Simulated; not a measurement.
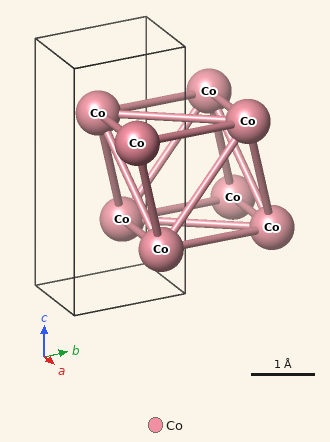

Figure 1. The input geometry (ball-and-stick view of the cell of the calculation, repeated 2 × 2 × 1, seen slightly off an axis). Near neighbours in the crystal (not all of them lie inside the picture): Co has 12 Co at 2.47 to 2.48 Å.

# Co: geometry relaxation (part 1 of 2)

Co (P6₃/mmc, 2 atoms in the cell), computed with DFT, LDA, paw_fr, spin-orbit coupling.

The structure derives from an entry of the Crystallography Open Database. Figures and captions count atoms from 1; the log counts them from 0 in places.

The input
```yaml
crystal:
  lattice:
    - [2.4820709955, 0.0, 0.0]
    - [-1.2410354978, 2.1495365361, 0.0]
    - [0.0, 0.0, 4.0287870881]
  atoms:
    - { symbol: Co, position: [0.3333333333, 0.6666666667, 0.25], spin: 2.0, spin_axis: [0, 0, 1] }
    - { symbol: Co, position: [0.6666666667, 0.3333333333, 0.75], spin: 2.0, spin_axis: [0, 0, 1] }
magnetization:
  noncollinear: true
  spin_orbit: true
kpoints:
  mp_grid: { grid: [15, 15, 8] }
scf:
  occupations: { method: fermi_dirac, width: 0.05 }
hamiltonian:
  xc: lda
  pseudopotentials: { kind: paw_fr }
output:
  forces: true
  stress: true
  efg: { contact_densities: true }
relax:
  f_tol: 0.005
  max_steps: 80
  cell: {}
```

Run on 1 thread of an Arm (aarch64) CPU, shared host.

Command:
```bash
dft run input.yaml --threads 1 --pin off --max-ram 3072MiB --backend cpu --events-out ev --progress --plain --runs-dir out
```

What the program printed
```
Engine: dft, aarch64-unknown-linux-gnu
Pseudopotentials: kind: paw_fr
Pseudopotential: Co, paw_fr, valence charge 17, recommended cutoff 420 eV (normal), Co.paw#standard-fr
Functional definition: SPW92
  exchange = slater_x
  correlation = pw_c
Crystal: 2 atoms, lattice volume = 21.495 Å³
Basis set: ecut = 420 eV, 391 PW (Γ)
Bands: 42, of which v1, the nominal top of the filled ones, is band 34 counted from 1 (33 counted from 0)
Symmetry: 12 space group operations + 12 with time reversal
Magnetic group: BNS 194.270 (UNI 1500), of the structure as read, at distance tolerance 2.8e-5 Å
k-points: 135 of 1800 (time reversal used)
Projection manifold: j_resolved (fully-relativistic pseudo-atomic orbitals)
Non-local potential: Co, projectors of the file, l = 0: 3, l = 1: 4, l = 2: 6, l = 3: 2
PAW form: soft (Blöchl's): semilocal exchange-correlation on the pseudo side does not see the compensation charge
PAW frozen core: Co, regenerated for the run's functional, and the local potential with it (the file was generated under x = pbe(κ = 0.804, μ = 0.2195149727645171), c = pbe(β = 0.06672455060314922))
PAW one-centre angular grid: Co, 590 points (default); XC on 64 Gauss nodes
Initial density: superposition of atomic densities (chi_scale 0.1, normalization cell)
Starting moments: Σ|m| = 4 μB on 2 of 2 sites
Initial wavefunctions: pseudopotential atomic-orbital guess
Functional: x = slater, c = lda
iter 1 solved again at ethr=1.43e-3 eV; its pass at ethr=3.10e-3 eV (dr2=4.87e-1 eV) is discarded
SCF iter   1: F=—  HF=-10125.906695 eV  |F-HF|=—  |Δ(HF+E_count)|=         —  Δρ=6.92e-2  dr2=5.11e-1  dr2_m=1.08e-1  ethr=1.43e-3  |M|=3.28e0 ∫|m|=3.36e0 μB  |m|>n=0.0e0 m-floor=0.0e0 τ_xc=4.9e-48  β_m=0.30  ⟨swp⟩=1.1  Hψ=35395  notcnv=0
preconditioner: auto → none  [metal: Δε(μ)=0.006 eV  Ē_g=6.337 eV  σ=0.050 eV  W_gap=0.03  n_scr=8 (ndim 8)  ℏωp=34.0 eV  f_vac=0.000  D(μ)=1.67/eV (n_scr^D=22)  sad-step TF]
SCF iter   2: F=—  HF=-10125.885259 eV  |F-HF|=—  |Δ(HF+E_count)|=   2.14e-2  Δρ=3.34e-2  dr2=6.04e-2  dr2_m=5.49e-2  ethr=1.43e-3  |M|=3.25e0 ∫|m|=3.36e0 μB  |m|>n=0.0e0 m-floor=0.0e0 τ_xc=9.5e-21  β_m=0.30  ⟨swp⟩=2.2  Hψ=8957  notcnv=0  defer=3
SCF iter   3: F=—  HF=-10125.898223 eV  |F-HF|=—  |Δ(HF+E_count)|=   1.30e-2  Δρ=2.39e-2  dr2=5.19e-3  dr2_m=2.82e-2  ethr=1.78e-4  |M|=3.23e0 ∫|m|=3.36e0 μB  |m|>n=0.0e0 m-floor=0.0e0 τ_xc=1.3e-20  β_m=0.30  ⟨swp⟩=2.3  Hψ=9419  notcnv=0  defer=28
SCF iter   4: F=—  HF=-10125.915413 eV  |F-HF|=—  |Δ(HF+E_count)|=   1.72e-2  Δρ=1.72e-2  dr2=1.64e-3  dr2_m=1.46e-2  ethr=1.53e-5  |M|=3.21e0 ∫|m|=3.36e0 μB  |m|>n=0.0e0 m-floor=0.0e0 τ_xc=1.6e-20  β_m=0.30  ⟨swp⟩=2.0  Hψ=11454  notcnv=0  defer=50
SCF iter   5: F=—  HF=-10125.926883 eV  |F-HF|=—  |Δ(HF+E_count)|=   1.15e-2  Δρ=1.24e-2  dr2=9.28e-4  dr2_m=7.54e-3  ethr=4.83e-6  |M|=3.20e0 ∫|m|=3.37e0 μB  |m|>n=0.0e0 m-floor=0.0e0 τ_xc=1.7e-20  β_m=0.30  ⟨swp⟩=2.1  Hψ=9046  notcnv=0  defer=50
SCF iter   6: F=—  HF=-10125.932779 eV  |F-HF|=—  |Δ(HF+E_count)|=   5.90e-3  Δρ=8.93e-3  dr2=4.92e-4  dr2_m=3.93e-3  ethr=2.73e-6  |M|=3.19e0 ∫|m|=3.37e0 μB  |m|>n=0.0e0 m-floor=0.0e0 τ_xc=1.8e-20  β_m=0.30  ⟨swp⟩=2.1  Hψ=7977  notcnv=0  defer=50
SCF iter   7: F=—  HF=-10125.936016 eV  |F-HF|=—  |Δ(HF+E_count)|=   3.24e-3  Δρ=6.47e-3  dr2=5.19e-5  dr2_m=2.06e-3  ethr=1.45e-6  |M|=3.19e0 ∫|m|=3.37e0 μB  |m|>n=0.0e0 m-floor=0.0e0 τ_xc=1.8e-20  β_m=0.30  ⟨swp⟩=2.0  Hψ=9957  notcnv=0  defer=50
Mixer restart at iter 7: flushing history
spin-set hold released at iteration 7 (site moments contracting): the magnetisation degrees of freedom join the quasi-Newton model from the next iteration; the mixer history was flushed
SCF iter   8: F=—  HF=-10125.937613 eV  |F-HF|=—  |Δ(HF+E_count)|=   1.60e-3  Δρ=4.71e-3  dr2=1.06e-5  dr2_m=1.09e-3  ethr=1.53e-7  |M|=3.18e0 ∫|m|=3.38e0 μB  |m|>n=0.0e0 m-floor=0.0e0 τ_xc=1.9e-20  β_m=0.65  ⟨swp⟩=2.0  Hψ=10168  notcnv=0  defer=50
SCF iter   9: F=—  HF=-10125.939532 eV  |F-HF|=—  |Δ(HF+E_count)|=   1.92e-3  Δρ=1.13e-3  dr2=1.44e-4  dr2_m=1.80e-5  ethr=3.10e-8  |M|=3.17e0 ∫|m|=3.38e0 μB  |m|>n=0.0e0 m-floor=0.0e0 τ_xc=2.0e-20  β_m=0.54  ⟨swp⟩=3.0  Hψ=12185  notcnv=0  defer=50
SCF iter  10: F=—  HF=-10125.939506 eV  |F-HF|=—  |Δ(HF+E_count)|=   2.61e-5  Δρ=5.25e-4  dr2=6.29e-6  dr2_m=1.36e-5  ethr=3.10e-8  |M|=3.17e0 ∫|m|=3.38e0 μB  |m|>n=0.0e0 m-floor=0.0e0 τ_xc=2.0e-20  β_m=0.77  ⟨swp⟩=2.3  Hψ=10995  notcnv=0  defer=51
SCF iter  11: F=—  HF=-10125.939515 eV  |F-HF|=—  |Δ(HF+E_count)|=   8.66e-6  Δρ=2.55e-4  dr2=6.64e-8  dr2_m=3.21e-6  ethr=2.94e-10  |M|=3.17e0 ∫|m|=3.39e0 μB  |m|>n=0.0e0 m-floor=0.0e0 τ_xc=2.0e-20  β_m=0.89  ⟨swp⟩=3.5  Hψ=23556  notcnv=0
SCF iter  12: F=-10125.939516 eV  HF=-10125.939516 eV  |F-HF|=5.88e-9  |Δ(HF+E_count)|=   1.21e-6  Δρ=1.79e-5  dr2=7.70e-9  dr2_m=1.58e-8  ethr=1.95e-10  |M|=3.17e0 ∫|m|=3.39e0 μB  |m|>n=0.0e0 m-floor=0.0e0 τ_xc=2.1e-20  ⟨swp⟩=4.9  Hψ=20528  notcnv=0
SCF 1 converged in 12 iterations: F = -10125.939516 eV  dr2 = 7.70e-9
  greatest PAW one-centre occupation: 1.001 electrons in one spin orbital (limit 2), on the Co atom at site 1 (counted from 0), in its partial waves of l = 1
relax step   1: F+E_penalty+E_count = -10125.93951613 eV  Δ(F+E_penalty+E_count) = +0.000e0 eV  max|allowed force component| = 2.082e-17 eV/Å  Δτ_max = 0.0000 Å  P = -15.949 GPa  Ω = 21.495 Å³  (12 SCF iters, dr2 threshold 1.00e-7 eV, accepted)
Crystal: 2 atoms, lattice volume = 20.686 Å³
Projection manifold: j_resolved (fully-relativistic pseudo-atomic orbitals)
Initial density: handed on by an earlier stage of this run
Starting moments: Σ|m| = 4 μB on 2 of 2 sites; this step starts from the density that it was given
Initial wavefunctions: those handed on with the density
iter 1 solved again at ethr=3.17e-5 eV; its pass at ethr=3.10e-3 eV (dr2=1.08e-2 eV) is discarded
SCF iter   1: F=—  HF=-10126.003878 eV  |F-HF|=—  |Δ(HF+E_count)|=         —  Δρ=9.44e-3  dr2=1.15e-2  dr2_m=3.21e-3  ethr=3.17e-5  |M|=3.12e0 ∫|m|=3.32e0 μB  |m|>n=0.0e0 m-floor=0.0e0 τ_xc=1.9e-20  β_m=0.30  ⟨swp⟩=1.2  Hψ=23784  notcnv=0
preconditioner: auto → none  [metal: Δε(μ)=0.027 eV  Ē_g=6.549 eV  σ=0.050 eV  W_gap=0.13  n_scr=8 (ndim 8)  ℏωp=34.6 eV  f_vac=0.000  D(μ)=1.61/eV (n_scr^D=22)]
SCF iter   2: F=—  HF=-10126.001917 eV  |F-HF|=—  |Δ(HF+E_count)|=   1.96e-3  Δρ=6.37e-3  dr2=7.62e-4  dr2_m=1.92e-3  ethr=3.17e-5  |M|=3.12e0 ∫|m|=3.32e0 μB  |m|>n=0.0e0 m-floor=0.0e0 τ_xc=1.9e-20  β_m=0.31  ⟨swp⟩=2.0  Hψ=9017  notcnv=0
SCF iter   3: F=—  HF=-10126.001875 eV  |F-HF|=—  |Δ(HF+E_count)|=   4.27e-5  Δρ=5.24e-3  dr2=8.04e-5  dr2_m=1.30e-3  ethr=2.24e-6  |M|=3.11e0 ∫|m|=3.31e0 μB  |m|>n=0.0e0 m-floor=0.0e0 τ_xc=1.8e-20  β_m=0.60  ⟨swp⟩=2.2  Hψ=9127  notcnv=0  defer=1
SCF iter   4: F=—  HF=-10126.002201 eV  |F-HF|=—  |Δ(HF+E_count)|=   3.27e-4  Δρ=2.29e-3  dr2=5.67e-5  dr2_m=2.48e-4  ethr=2.36e-7  |M|=3.11e0 ∫|m|=3.31e0 μB  |m|>n=0.0e0 m-floor=0.0e0 τ_xc=1.7e-20  β_m=0.60  ⟨swp⟩=2.0  Hψ=10314  notcnv=0  defer=1
SCF iter   5: F=—  HF=-10126.002217 eV  |F-HF|=—  |Δ(HF+E_count)|=   1.54e-5  Δρ=5.36e-4  dr2=9.14e-7  dr2_m=1.36e-5  ethr=1.67e-7  |M|=3.10e0 ∫|m|=3.30e0 μB  |m|>n=0.0e0 m-floor=0.0e0 τ_xc=1.8e-20  β_m=0.80  ⟨swp⟩=2.0  Hψ=10043  notcnv=0  defer=1
SCF iter   6: F=—  HF=-10126.002217 eV  |F-HF|=—  |Δ(HF+E_count)|=   5.56e-7  Δρ=6.89e-5  dr2=7.88e-8  dr2_m=2.25e-7  ethr=5.88e-10  |M|=3.10e0 ∫|m|=3.30e0 μB  |m|>n=0.0e0 m-floor=0.0e0 τ_xc=1.7e-20  β_m=0.84  ⟨swp⟩=4.9  Hψ=20998  notcnv=0
SCF iter   7: F=-10126.002217 eV  HF=-10126.002217 eV  |F-HF|=2.27e-9  |Δ(HF+E_count)|=   5.23e-9  Δρ=6.65e-6  dr2=4.68e-9  dr2_m=1.27e-9  ethr=2.32e-10  |M|=3.10e0 ∫|m|=3.30e0 μB  |m|>n=0.0e0 m-floor=0.0e0 τ_xc=1.7e-20  ⟨swp⟩=3.9  Hψ=16223  notcnv=0
SCF 2 converged in 7 iterations: F = -10126.002217 eV  dr2 = 4.68e-9
relax step   2: F+E_penalty+E_count = -10126.00221726 eV  Δ(F+E_penalty+E_count) = -6.270e-2 eV  max|allowed force component| = 4.626e-18 eV/Å  Δτ_max = 0.0000 Å  P = -7.840 GPa  Ω = 20.686 Å³  energy of the carried Pulay correction = +1.545e-3 eV  (7 SCF iters, dr2 threshold 2.00e-7 eV, accepted)
Crystal: 2 atoms, lattice volume = 19.957 Å³
Projection manifold: j_resolved (fully-relativistic pseudo-atomic orbitals)
iter 1 solved again at ethr=2.50e-5 eV; its pass at ethr=3.10e-3 eV (dr2=8.52e-3 eV) is discarded
SCF iter   1: F=—  HF=-10126.020909 eV  |F-HF|=—  |Δ(HF+E_count)|=         —  Δρ=8.53e-3  dr2=9.14e-3  dr2_m=3.02e-3  ethr=2.50e-5  |M|=3.05e0 ∫|m|=3.24e0 μB  |m|>n=0.0e0 m-floor=0.0e0 τ_xc=1.6e-20  β_m=0.30  ⟨swp⟩=1.2  Hψ=23863  notcnv=0
preconditioner: auto → none  [metal: Δε(μ)=0.016 eV  Ē_g=6.767 eV  σ=0.050 eV  W_gap=0.08  n_scr=2 (ndim 8)  ℏωp=35.3 eV  f_vac=0.000  D(μ)=1.59/eV (n_scr^D=22)]
SCF iter   2: F=—  HF=-10126.019325 eV  |F-HF|=—  |Δ(HF+E_count)|=   1.58e-3  Δρ=6.09e-3  dr2=5.97e-4  dr2_m=1.70e-3  ethr=2.50e-5  |M|=3.05e0 ∫|m|=3.23e0 μB  |m|>n=0.0e0 m-floor=0.0e0 τ_xc=1.6e-20  β_m=0.31  ⟨swp⟩=2.0  Hψ=9015  notcnv=0
SCF iter   3: F=—  HF=-10126.019344 eV  |F-HF|=—  |Δ(HF+E_count)|=   1.90e-5  Δρ=4.97e-3  dr2=7.81e-5  dr2_m=1.13e-3  ethr=1.76e-6  |M|=3.04e0 ∫|m|=3.23e0 μB  |m|>n=0.0e0 m-floor=0.0e0 τ_xc=1.5e-20  β_m=0.40  ⟨swp⟩=2.1  Hψ=8881  notcnv=0
SCF iter   4: F=—  HF=-10126.019597 eV  |F-HF|=—  |Δ(HF+E_count)|=   2.53e-4  Δρ=2.55e-3  dr2=2.71e-5  dr2_m=2.97e-4  ethr=2.30e-7  |M|=3.04e0 ∫|m|=3.22e0 μB  |m|>n=0.0e0 m-floor=0.0e0 τ_xc=1.5e-20  β_m=0.58  ⟨swp⟩=2.0  Hψ=10312  notcnv=0
SCF iter   5: F=—  HF=-10126.019667 eV  |F-HF|=—  |Δ(HF+E_count)|=   6.97e-5  Δρ=3.80e-4  dr2=2.46e-6  dr2_m=6.60e-6  ethr=7.98e-8  |M|=3.03e0 ∫|m|=3.22e0 μB  |m|>n=0.0e0 m-floor=0.0e0 τ_xc=1.5e-20  β_m=0.79  ⟨swp⟩=2.0  Hψ=10327  notcnv=0
SCF iter   6: F=—  HF=-10126.019668 eV  |F-HF|=—  |Δ(HF+E_count)|=   1.06e-6  Δρ=1.15e-4  dr2=1.32e-6  dr2_m=1.37e-7  ethr=7.25e-9  |M|=3.03e0 ∫|m|=3.21e0 μB  |m|>n=0.0e0 m-floor=0.0e0 τ_xc=1.5e-20  β_m=0.90  ⟨swp⟩=2.0  Hψ=7494  notcnv=0
SCF iter   7: F=-10126.019668 eV  HF=-10126.019668 eV  |F-HF|=1.40e-8  |Δ(HF+E_count)|=   1.50e-7  Δρ=1.53e-5  dr2=1.84e-8  dr2_m=1.21e-9  ethr=5.88e-10  |M|=3.03e0 ∫|m|=3.21e0 μB  |m|>n=0.0e0 m-floor=0.0e0 τ_xc=1.5e-20  ⟨swp⟩=3.0  Hψ=21821  notcnv=0
SCF 3 converged in 7 iterations: F = -10126.019668 eV  dr2 = 1.84e-8
relax step   3: F+E_penalty+E_count = -10126.01966780 eV  Δ(F+E_penalty+E_count) = -1.745e-2 eV  max|allowed force component| = 5.782e-17 eV/Å  Δτ_max = 0.0000 Å  P = +1.260 GPa  Ω = 19.957 Å³  energy of the carried Pulay correction = +2.990e-3 eV  (7 SCF iters, dr2 threshold 2.00e-7 eV, accepted)
Crystal: 2 atoms, lattice volume = 20.055 Å³
Projection manifold: j_resolved (fully-relativistic pseudo-atomic orbitals)
iter 1 solved again at ethr=3.73e-7 eV; its pass at ethr=3.10e-3 eV (dr2=1.27e-4 eV) is discarded
SCF iter   1: F=—  HF=-10126.019867 eV  |F-HF|=—  |Δ(HF+E_count)|=         —  Δρ=1.15e-3  dr2=1.68e-4  dr2_m=6.05e-5  ethr=3.73e-7  |M|=3.03e0 ∫|m|=3.22e0 μB  |m|>n=0.0e0 m-floor=0.0e0 τ_xc=1.5e-20  β_m=0.30  ⟨swp⟩=2.0  Hψ=23480  notcnv=0
preconditioner: auto → none  [metal: Δε(μ)=0.021 eV  Ē_g=6.714 eV  σ=0.050 eV  W_gap=0.11  n_scr=2 (ndim 8)  ℏωp=35.2 eV  f_vac=0.000  D(μ)=1.66/eV (n_scr^D=22)]
SCF iter   2: F=—  HF=-10126.019839 eV  |F-HF|=—  |Δ(HF+E_count)|=   2.87e-5  Δρ=8.61e-4  dr2=1.23e-5  dr2_m=3.41e-5  ethr=3.73e-7  |M|=3.04e0 ∫|m|=3.22e0 μB  |m|>n=0.0e0 m-floor=0.0e0 τ_xc=1.5e-20  β_m=0.31  ⟨swp⟩=2.1  Hψ=8380  notcnv=0
SCF iter   3: F=—  HF=-10126.019839 eV  |F-HF|=—  |Δ(HF+E_count)|=   7.91e-7  Δρ=7.00e-4  dr2=1.71e-6  dr2_m=2.25e-5  ethr=3.61e-8  |M|=3.04e0 ∫|m|=3.22e0 μB  |m|>n=0.0e0 m-floor=0.0e0 τ_xc=1.5e-20  β_m=0.21  ⟨swp⟩=2.1  Hψ=8334  notcnv=0
SCF iter   4: F=—  HF=-10126.019843 eV  |F-HF|=—  |Δ(HF+E_count)|=   3.73e-6  Δρ=4.68e-4  dr2=4.08e-7  dr2_m=1.01e-5  ethr=5.02e-9  |M|=3.04e0 ∫|m|=3.22e0 μB  |m|>n=0.0e0 m-floor=0.0e0 τ_xc=1.5e-20  β_m=0.54  ⟨swp⟩=2.0  Hψ=8102  notcnv=0
SCF iter   5: F=-10126.019846 eV  HF=-10126.019846 eV  |F-HF|=2.94e-8  |Δ(HF+E_count)|=   2.87e-6  Δρ=3.15e-5  dr2=6.02e-8  dr2_m=2.76e-8  ethr=5.88e-10  |M|=3.04e0 ∫|m|=3.23e0 μB  |m|>n=0.0e0 m-floor=0.0e0 τ_xc=1.5e-20  ⟨swp⟩=4.8  Hψ=21193  notcnv=0
SCF 4 converged in 5 iterations: F = -10126.019846 eV  dr2 = 6.02e-8
relax step   4: F+E_penalty+E_count = -10126.01984595 eV  Δ(F+E_penalty+E_count) = -1.781e-4 eV  max|allowed force component| = 2.082e-17 eV/Å  Δτ_max = 0.0000 Å  P = -0.075 GPa  Ω = 20.055 Å³  energy of the carried Pulay correction = +2.793e-3 eV  (5 SCF iters, dr2 threshold 2.00e-7 eV, accepted)
Crystal: 2 atoms, lattice volume = 20.049 Å³
Projection manifold: j_resolved (fully-relativistic pseudo-atomic orbitals)
iter 1 solved again at ethr=7.27e-10 eV; its pass at ethr=3.10e-3 eV (dr2=2.47e-7 eV) is discarded
SCF iter   1: F=—  HF=-10126.019859 eV  |F-HF|=—  |Δ(HF+E_count)|=         —  Δρ=6.61e-5  dr2=3.14e-7  dr2_m=2.01e-7  ethr=7.27e-10  |M|=3.04e0 ∫|m|=3.23e0 μB  |m|>n=0.0e0 m-floor=0.0e0 τ_xc=1.5e-20  β_m=0.30  ⟨swp⟩=2.1  Hψ=22807  notcnv=0
preconditioner: auto → none  [metal: Δε(μ)=0.006 eV  Ē_g=6.723 eV  σ=0.050 eV  W_gap=0.03  n_scr=2 (ndim 8)  ℏωp=35.2 eV  f_vac=0.000  D(μ)=1.65/eV (n_scr^D=22)]
SCF iter   2: F=—  HF=-10126.019859 eV  |F-HF|=—  |Δ(HF+E_count)|=   2.29e-9  Δρ=4.89e-5  dr2=6.51e-8  dr2_m=1.10e-7  ethr=7.27e-10  |M|=3.04e0 ∫|m|=3.23e0 μB  |m|>n=0.0e0 m-floor=0.0e0 τ_xc=1.5e-20  β_m=0.35  ⟨swp⟩=2.2  Hψ=8696  notcnv=0
SCF iter   3: F=—  HF=-10126.019859 eV  |F-HF|=—  |Δ(HF+E_count)|=   4.75e-8  Δρ=3.68e-5  dr2=8.57e-9  dr2_m=6.21e-8  ethr=5.94e-11  |M|=3.04e0 ∫|m|=3.23e0 μB  |m|>n=0.0e0 m-floor=0.0e0 τ_xc=1.5e-20  β_m=0.62  ⟨swp⟩=4.0  Hψ=18281  notcnv=0
SCF iter   4: F=-10126.019859 eV  HF=-10126.019859 eV  |F-HF|=2.89e-9  |Δ(HF+E_count)|=   5.85e-8  Δρ=1.64e-5  dr2=1.16e-8  dr2_m=1.24e-8  ethr=2.52e-11  |M|=3.04e0 ∫|m|=3.23e0 μB  |m|>n=0.0e0 m-floor=0.0e0 τ_xc=1.5e-20  ⟨swp⟩=4.0  Hψ=17823  notcnv=0
SCF 5 converged in 4 iterations: F = -10126.019859 eV  dr2 = 1.16e-8
  greatest PAW one-centre occupation: 1.001 electrons in one spin orbital (limit 2), on the Co atom at site 0 (counted from 0), in its partial waves of l = 1
relax step   5: F+E_penalty+E_count = -10126.01985876 eV  Δ(F+E_penalty+E_count) = -1.281e-5 eV  max|allowed force component| = 3.701e-17 eV/Å  Δτ_max = 0.0000 Å  P = +0.000 GPa  Ω = 20.049 Å³  energy of the carried Pulay correction = +2.804e-3 eV  (4 SCF iters, dr2 threshold 2.02e-8 eV, accepted)
Projection manifold: j_resolved (fully-relativistic pseudo-atomic orbitals)
Initial wavefunctions: pseudopotential atomic-orbital guess (no wavefunctions were taken with the density)
iter 1 solved again at ethr=9.27e-7 eV; its pass at ethr=3.10e-3 eV (dr2=3.15e-4 eV) is discarded
```

The run behind this (2 atoms in its input) took 4.5 min of wall time on one thread (processor not recorded). The program was a development build.
